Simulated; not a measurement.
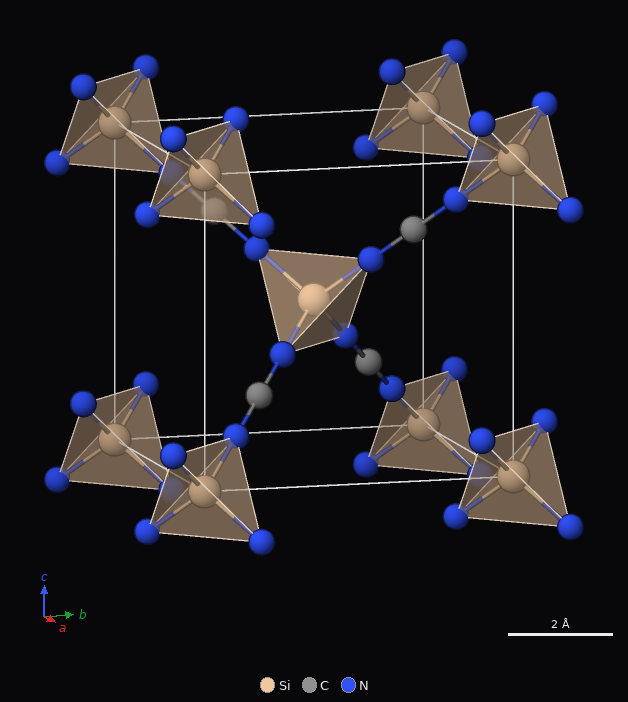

**Figure 1.** The input geometry (polyhedral view of the cell of the calculation, seen slightly off an axis; polyhedra are completed across the faces of the cell).

# Field-gradient calculation of SiC$_{2}$N$_{4}$

- system: SiC$_{2}$N$_{4}$ (Pn-3m, 14 atoms in the cell)
- method: DFT, r2SCAN, plane-wave PAW, default files, scalar-relativistic, no spin polarisation

It belongs to a series of runs on one base structure; here: functional r2SCAN at the relaxed positions. Figures and captions count atoms from 1; the log counts them from 0 in places.

### The input
```yaml
crystal:
  lattice:
    - [6.1885, 0.0, 0.0]
    - [0.0, 6.1885, 0.0]
    - [0.0, 0.0, 6.1885]
  atoms:
    - { symbol: Si, position: [0.0, 0.0, 0.0] }
    - { symbol: Si, position: [0.5, 0.5, 0.5] }
    - { symbol: C, position: [0.75, 0.75, 0.75] }
    - { symbol: C, position: [0.75, 0.25, 0.25] }
    - { symbol: C, position: [0.25, 0.25, 0.75] }
    - { symbol: C, position: [0.25, 0.75, 0.25] }
    - { symbol: "N", position: [0.8567193971, 0.8567193971, 0.8567193971] }
    - { symbol: "N", position: [0.6432806029, 0.3567193971, 0.3567193971] }
    - { symbol: "N", position: [0.1432806029, 0.1432806029, 0.8567193971] }
    - { symbol: "N", position: [0.3567193971, 0.6432806029, 0.3567193971] }
    - { symbol: "N", position: [0.8567193971, 0.1432806029, 0.1432806029] }
    - { symbol: "N", position: [0.6432806029, 0.6432806029, 0.6432806029] }
    - { symbol: "N", position: [0.1432806029, 0.8567193971, 0.1432806029] }
    - { symbol: "N", position: [0.3567193971, 0.3567193971, 0.6432806029] }
kpoints:
  mp_grid: { grid: [5, 5, 5] }
scf:
  occupations: { method: fermi_dirac, width: 0.01 }
hamiltonian:
  xc: r2scan
  pseudopotentials: { kind: paw }
output:
  forces: true
  stress: true
  populations: true
  efg:
    quadrupole_moments_barn: { "N": 0.02044 }
    contact_densities: true
```

Run on 4 threads of Arm Neoverse N1, 54 GiB of memory available, shared host.

Launched with:
```bash
dft run input.yaml --threads 4 --pin off --max-ram 8192MiB --backend cpu --events-out ev --progress --plain --runs-dir out
```

### What the program printed
```
Engine: dft, aarch64-unknown-linux-gnu
Pseudopotentials: kind: paw
Pseudopotential: Si, paw, valence charge 4, recommended cutoff 500 eV (meta_gga), Si.paw
Pseudopotential: C, paw, valence charge 4, recommended cutoff 500 eV (meta_gga), C.paw
Pseudopotential: N, paw, valence charge 5, recommended cutoff 500 eV (meta_gga), N.paw
Functional definition: r2SCAN
  parameter k0 = 0.174
  parameter k1 = 0.065
  parameter a1 = 4.9479
  exchange = r2scan_x(k0 = k0, k1 = k1, a1 = a1)
  correlation = r2scan_c
Crystal: 14 atoms, lattice volume = 237.004 Å³
Basis set: ecut = 500 eV, 6031 PW (Γ), exchange–correlation on 192×192×192 points (64 copies of the dense FFT grid, shifted against one another)
Bands: 46, of which v1, the nominal top of the filled ones, is band 32 counted from 1 (31 counted from 0)
Symmetry: 48 space group operations
Space group: Pn-3m (ITA 224), of the structure as read, at distance tolerance 6.2e-5 Å
k-points: 10 of 125
Non-local potential: Si, projectors of the file, l = 0: 2, l = 1: 2, l = 2: 2
Non-local potential: C, projectors of the file, l = 0: 2, l = 1: 2, l = 2: 1
Non-local potential: N, projectors of the file, l = 0: 2, l = 1: 2, l = 2: 1
PAW form: soft (Blöchl's): semilocal exchange-correlation on the pseudo side does not see the compensation charge
PAW frozen core: Si, regenerated for the run's functional (the file was generated under x = pbe(κ = 0.804, μ = 0.2195149727645171), c = pbe(β = 0.06672455060314922))
PAW frozen core: C, regenerated for the run's functional (the file was generated under x = pbe(κ = 0.804, μ = 0.2195149727645171), c = pbe(β = 0.06672455060314922))
PAW frozen core: N, regenerated for the run's functional (the file was generated under x = pbe(κ = 0.804, μ = 0.2195149727645171), c = pbe(β = 0.06672455060314922))
PAW one-centre angular grid: Si, 302 points (default); XC on 160 Gauss nodes
PAW one-centre angular grid: C, 302 points (default); XC on 239 of its mesh's 2573 points in the sphere
PAW one-centre angular grid: N, 302 points (default); XC on 160 Gauss nodes
Initial density: superposition of atomic densities (neutral atoms: chi_scale 0, normalization atom), corrected by the library's trained network
Initial wavefunctions: pseudopotential atomic-orbital guess
Functional: x = r2scan, c = r2scan; τ floored in thin density (d = 2e-4 eV/Å³)
SCF iter   1: F=—  HF=-5360.835641 eV  |F-HF|=—  |Δ(HF+E_count)|=         —  Δρ=9.29e-3  dr2=1.94e-1  dr2_τ=3.91e0  ethr=1.77e-3  ⟨swp⟩=8.2  Hψ=2529  notcnv=0  defer=13
preconditioner: auto → Resta (q_TF=auto, 2.193 Å⁻¹)  ε∞=2.4  [insulator: Δε(μ)=4.627 eV  Ē_g=16.228 eV  σ=0.010 eV  W_gap=1.00  n_scr=32 (ndim 8)  ℏωp=19.3 eV  f_vac=0.359  D(μ)=0.00/eV (n_scr^D=0)  ε∞_Penn≈2.4]
SCF iter   2: F=—  HF=-5361.048201 eV  |F-HF|=—  |Δ(HF+E_count)|=   2.13e-1  Δρ=3.90e-3  dr2=1.43e-2  dr2_τ=6.78e-3  ethr=3.03e-4  ⟨swp⟩=3.0  Hψ=969  notcnv=0  defer=78
SCF iter   3: F=—  HF=-5361.049867 eV  |F-HF|=—  |Δ(HF+E_count)|=   1.67e-3  Δρ=1.56e-3  dr2=2.56e-3  dr2_τ=3.77e-4  ethr=2.23e-5  ⟨swp⟩=3.2  Hψ=713  notcnv=0  defer=78
SCF iter   4: F=—  HF=-5361.050732 eV  |F-HF|=—  |Δ(HF+E_count)|=   8.66e-4  Δρ=1.81e-4  dr2=5.44e-5  dr2_τ=1.21e-5  ethr=4.00e-6  ⟨swp⟩=3.0  Hψ=748  notcnv=0  defer=78
SCF iter   5: F=—  HF=-5361.050711 eV  |F-HF|=—  |Δ(HF+E_count)|=   2.17e-5  Δρ=5.04e-5  dr2=6.13e-6  dr2_τ=3.37e-7  ethr=8.50e-8  ⟨swp⟩=2.3  Hψ=720  notcnv=0  defer=78
SCF iter   6: F=—  HF=-5361.050724 eV  |F-HF|=—  |Δ(HF+E_count)|=   1.36e-5  Δρ=1.02e-5  dr2=1.57e-7  dr2_τ=1.16e-8  ethr=9.58e-9  ⟨swp⟩=2.0  Hψ=702  notcnv=0  defer=78
SCF iter   7: F=-5361.050725 eV  HF=-5361.050724 eV  |F-HF|=7.59e-9  |Δ(HF+E_count)|=   3.24e-7  Δρ=9.86e-7  dr2=2.80e-9  dr2_τ=1.63e-10  ethr=1.56e-10  ⟨swp⟩=14.1  Hψ=2879  notcnv=0
SCF 1 converged in 7 iterations: F = -5361.050725 eV  dr2 = 2.80e-9
  greatest PAW one-centre occupation: 0.840 electrons in one spin orbital (limit 2), on the N atom at site 12 (counted from 0), in its partial waves of l = 0
```

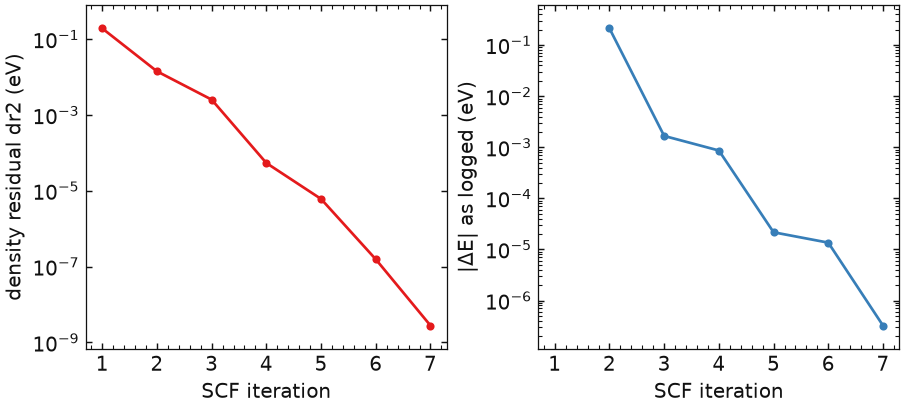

**Figure 2.** Convergence of the self-consistent field: density residual dr2 and size of the energy change against the SCF iteration. The residual falls at every step.

```
SCF converged after 7 iterations
Free energy (F): -5361.050725 eV
Harris-Foulkes:  -5361.050724 eV  (|F-HF|=7.59e-9)
Internal energy: -5361.050725 eV  (E = F + TS)
E sigma→0 (E₀):  -5361.050725 eV
Fermi energy:    2.709146 eV
--- Per-component energies (eV) ---
  E_band       = -544.459175
  E_kinetic    = 1577.850349
  E_local      = -4949.754841  (includes V_loc(G=0)·N_el)
  E_nonlocal   = 552.388077
  E_hartree    = 1739.072372
  E_xc         = -776.733205
  E_vxc        = -1055.829449  (∫ρ·V_xc dr)
  E_paw        = -2492.884424  (= ΣΔE_a)
  E_vpaw       = -212.343468  (= ΣTr[D̂ρ^β])
  E_aug_tail   = 0.000207  (compensation charges beyond the density's cutoff)
  E_vtau       = 65.084585  (kinetic-family band-sum trace: ∫τ·v_τ [+ j·A + Jᵃ·Aᵃ] dr)
  E_ewald      = -1010.500781
  E_core_change = -0.488478  (= ΣΔE_core)
  E_smearing   = -0.000000  (= −TS)
  E_closure    = -0.000000  (closes the sum)
  Σ components = -5361.050725   (vs F -5361.050725, Δ=0.00e0)
--- Forces (eV/Å), atoms counted from 1 ---
  atom   1  Si     0.00000000     0.00000000     0.00000000
  atom   2  Si     0.00000000     0.00000000     0.00000000
  atom   3  C      0.00000000    -0.00000000    -0.00000000
  atom   4  C      0.00000000    -0.00000000    -0.00000000
  atom   5  C      0.00000000    -0.00000000    -0.00000000
  atom   6  C      0.00000000    -0.00000000     0.00000000
  atom   7  N     -0.28308976    -0.28308976    -0.28308976
  atom   8  N      0.28308976    -0.28308976    -0.28308976
  atom   9  N      0.28308976     0.28308976    -0.28308976
  atom  10  N     -0.28308976     0.28308976    -0.28308976
  atom  11  N     -0.28308976     0.28308976     0.28308976
  atom  12  N      0.28308976     0.28308976     0.28308976
  atom  13  N      0.28308976    -0.28308976     0.28308976
  atom  14  N     -0.28308976    -0.28308976     0.28308976
  max |Σ_I F_I| component: 2.78e-16 eV/Å
--- Stress (GPa, compression-positive) ---
       35.101714       0.000000       0.000000
        0.000000      35.101714       0.000000
       -0.000000       0.000000      35.101714
  P = ⅓ Tr σ = 35.1017 GPa (351.017 kbar)
--- PAW observables at the nuclei: V_zz in 10²¹ V/m², potentials from the cell's mean, atoms counted from 1 ---
  atom   1  Si V_zz =    -0.000000   η = 0.0000   by run symmetry: forbidden
            electrostatic potential = -1353.311279 V   contact ρ = 12781.586518 e/Å³
  atom   2  Si V_zz =    +0.000000   η = 0.0000   by run symmetry: forbidden
            electrostatic potential = -1353.311279 V   contact ρ = 12781.586518 e/Å³
  atom   3  C  V_zz =    -3.900076   η = 0.0000   by run symmetry: allowed
            electrostatic potential = -406.872764 V   contact ρ = 867.524027 e/Å³
  atom   4  C  V_zz =    -3.900076   η = 0.0000   by run symmetry: allowed
            electrostatic potential = -406.872764 V   contact ρ = 867.524027 e/Å³
  atom   5  C  V_zz =    -3.900076   η = 0.0000   by run symmetry: allowed
            electrostatic potential = -406.872764 V   contact ρ = 867.524027 e/Å³
  atom   6  C  V_zz =    -3.900076   η = 0.0000   by run symmetry: allowed
            electrostatic potential = -406.872764 V   contact ρ = 867.524027 e/Å³
  atom   7  N  V_zz =    +2.269323   η = 0.0000   by run symmetry: allowed   C_q = +1.1216 MHz
            electrostatic potential = -508.325782 V   contact ρ = 1409.121567 e/Å³
  atom   8  N  V_zz =    +2.269323   η = 0.0000   by run symmetry: allowed   C_q = +1.1216 MHz
            electrostatic potential = -508.325782 V   contact ρ = 1409.121567 e/Å³
  atom   9  N  V_zz =    +2.269323   η = 0.0000   by run symmetry: allowed   C_q = +1.1216 MHz
            electrostatic potential = -508.325782 V   contact ρ = 1409.121567 e/Å³
  atom  10  N  V_zz =    +2.269323   η = 0.0000   by run symmetry: allowed   C_q = +1.1216 MHz
            electrostatic potential = -508.325782 V   contact ρ = 1409.121567 e/Å³
  atom  11  N  V_zz =    +2.269323   η = 0.0000   by run symmetry: allowed   C_q = +1.1216 MHz
            electrostatic potential = -508.325782 V   contact ρ = 1409.121567 e/Å³
  atom  12  N  V_zz =    +2.269323   η = 0.0000   by run symmetry: allowed   C_q = +1.1216 MHz
            electrostatic potential = -508.325782 V   contact ρ = 1409.121567 e/Å³
  atom  13  N  V_zz =    +2.269323   η = 0.0000   by run symmetry: allowed   C_q = +1.1216 MHz
            electrostatic potential = -508.325782 V   contact ρ = 1409.121567 e/Å³
  atom  14  N  V_zz =    +2.269323   η = 0.0000   by run symmetry: allowed   C_q = +1.1216 MHz
            electrostatic potential = -508.325782 V   contact ρ = 1409.121567 e/Å³
--- Band table (eV; the first three rows and the last of 10) ---
  k-point 0: bands = ["-20.0542", "-19.4382", "-19.4382", "-19.4382", "-18.5408", "-17.4744", "-17.4744", "-17.4744", "-12.5454", "-11.2395", "-8.7350", "-8.7350", "-8.7350", "-7.9267", "-7.9267", "-7.9267", "-5.6378", "-5.6378", "-5.0800", "-5.0800", "-5.0800", "-4.6943", "-4.6943", "-4.6943", "-1.9057", "-1.9057", "-1.9057", "-1.8153", "-1.8153", "0.3824", "0.3824", "0.3824", "5.0186", "5.8183", "5.8183", "5.8183", "6.7132", "6.7132", "8.7904", "8.7904", "8.7904", "9.3503", "9.3503", "9.6018", "9.6018", "9.6018"]
  k-point 1: bands = ["-20.0152", "-19.5396", "-19.4381", "-19.4381", "-18.4027", "-17.5641", "-17.4744", "-17.4744", "-12.4324", "-11.3893", "-8.7529", "-8.7529", "-8.6236", "-7.9821", "-7.8979", "-7.8979", "-5.5946", "-5.5710", "-5.1441", "-5.0811", "-5.0811", "-4.8231", "-4.7466", "-4.7466", "-1.8840", "-1.8090", "-1.7390", "-1.7390", "-1.5943", "0.1550", "0.1958", "0.1958", "5.2225", "5.8842", "6.0539", "6.0539", "6.5756", "7.0008", "7.9331", "8.8213", "8.8213", "9.3041", "9.3706", "9.3706", "9.4310", "9.7964"]
  k-point 2: bands = ["-19.9026", "-19.7309", "-19.4379", "-19.4379", "-18.1099", "-17.8005", "-17.4746", "-17.4746", "-12.1326", "-11.7416", "-8.7798", "-8.7798", "-8.3804", "-8.1421", "-7.8530", "-7.8530", "-5.4718", "-5.3807", "-5.3002", "-5.1032", "-5.0822", "-5.0822", "-4.8271", "-4.8271", "-1.8389", "-1.8092", "-1.3969", "-1.3969", "-1.0528", "-0.4004", "-0.1767", "-0.1767", "5.7680", "6.1251", "6.2531", "6.5278", "6.5278", "6.8501", "7.7182", "8.5178", "8.5178", "8.5804", "9.3401", "9.3401", "9.6738", "10.0692"]
  k-point 9: bands = ["-20.0018", "-19.5223", "-19.4461", "-19.4461", "-18.4441", "-17.5389", "-17.4739", "-17.4739", "-12.4594", "-11.3519", "-8.7405", "-8.7405", "-8.6656", "-7.9677", "-7.9413", "-7.9413", "-5.3827", "-5.3827", "-5.3081", "-5.2891", "-5.2891", "-4.7106", "-4.7106", "-4.6270", "-1.8200", "-1.8200", "-1.7749", "-1.6057", "-1.6057", "0.1214", "0.1214", "0.3501", "5.6312", "5.8516", "5.8516", "6.8510", "6.8510", "7.1170", "7.6697", "7.6697", "8.3491", "8.5478", "8.5478", "9.2532", "9.2532", "9.4646"]
--- Löwdin populations: 14 sites ---
  site symbol       q [e]
     0     Si      2.2607
     1     Si      2.2607
     2      C      3.4958
     3      C      3.4958
     4      C      3.4958
     5      C      3.4958
     6      N      5.5568
     7      N      5.5568
     8      N      5.5568
     9      N      5.5568
    10      N      5.5568
    11      N      5.5568
    12      N      5.5568
    13      N      5.5568
  spilling = 0.016267 (of n_electrons = 64.000000)
```

### File populations.tsv
```
# site	symbol	l	j	q
# orbitals = lowdin
# n_electrons = 64.000000
# spilling = 0.016267
0	Si	0_3S	-	0.648687
0	Si	1_3P	-	1.611967
1	Si	0_3S	-	0.648687
1	Si	1_3P	-	1.611967
2	C	0_2S	-	0.770476
2	C	1_2P	-	2.725366
3	C	0_2S	-	0.770476
3	C	1_2P	-	2.725366
4	C	0_2S	-	0.770476
4	C	1_2P	-	2.725366
5	C	0_2S	-	0.770476
5	C	1_2P	-	2.725366
6	N	0_2S	-	1.208638
6	N	1_2P	-	4.348141
7	N	0_2S	-	1.208638
7	N	1_2P	-	4.348141
8	N	0_2S	-	1.208638
8	N	1_2P	-	4.348141
9	N	0_2S	-	1.208638
9	N	1_2P	-	4.348141
10	N	0_2S	-	1.208638
10	N	1_2P	-	4.348141
11	N	0_2S	-	1.208638
11	N	1_2P	-	4.348141
12	N	0_2S	-	1.208638
12	N	1_2P	-	4.348141
13	N	0_2S	-	1.208638
13	N	1_2P	-	4.348141
```

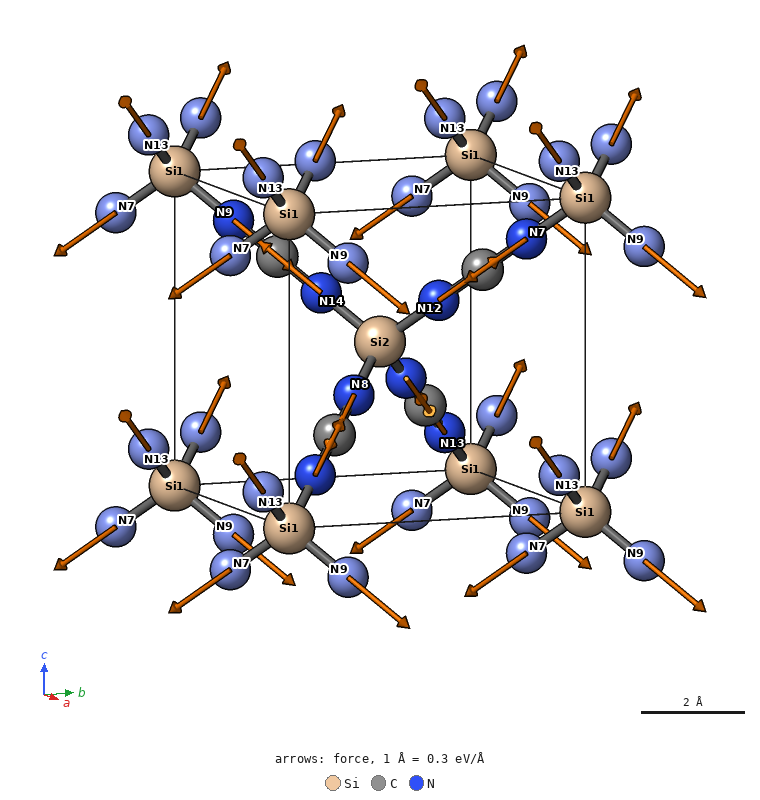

**Figure 3.** Forces on the atoms as orange arrows (ball-and-stick view of the cell of the calculation, seen slightly off an axis; neighbours outside the cell are drawn fainter; atoms are numbered from 1 in the order of the input). The largest act on all 8 N atoms (0.49 eV/Å). The geometry is not a stationary point of this energy.

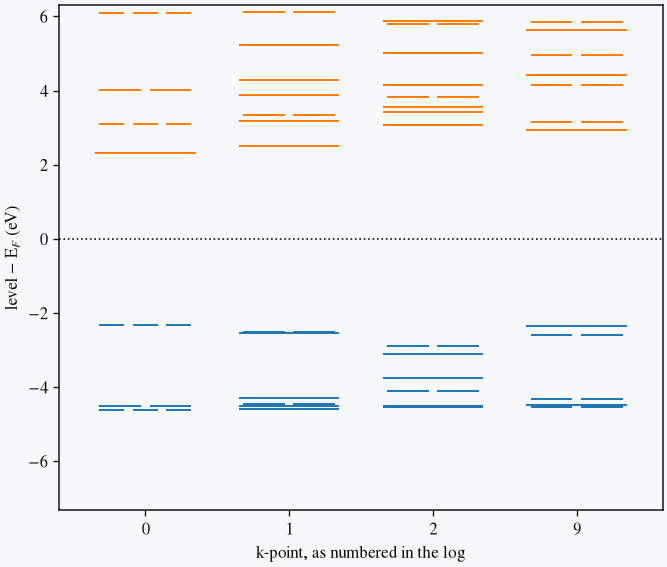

**Figure 4.** Kohn–Sham levels near the Fermi level (dotted) at the few k-points that the log prints; levels within 0.02 eV of each other stand side by side. Among these points the highest filled and lowest empty levels are 4.64 eV apart, which is the gap on the mesh.

### Results in brief

```json
{"quantity": "outcome", "value": "converged"}
{"quantity": "space group (tolerance 0.01 Å)", "value": "Pn-3m (224)"}
{"quantity": "electrons treated", "value": "64"}
{"quantity": "free energy", "value": "−5361.0507 eV"}
{"quantity": "Fermi energy", "value": "2.709 eV"}
{"quantity": "gap on the k-point mesh", "value": "4.64 eV"}
{"quantity": "pressure", "value": "35.10 GPa"}
{"quantity": "field gradient V_zz (10²¹ V/m²)", "value": "Si 0.0000, Si 0.0000, C −3.90, C −3.90, C −3.90, C −3.90, N 2.27, N 2.27 (the first 8 of 14 sites)"}
{"quantity": "largest force (length of the vector)", "value": "0.490 eV/Å"}
{"quantity": "wall time", "value": "12 s (CPU time 44 s)"}
{"quantity": "peak memory", "value": "1.1 GiB"}
```

### Notes

The source structure is a doubtful database entry. The cell is under a pressure of 35 GPa at this level, so it is not at its equilibrium volume.
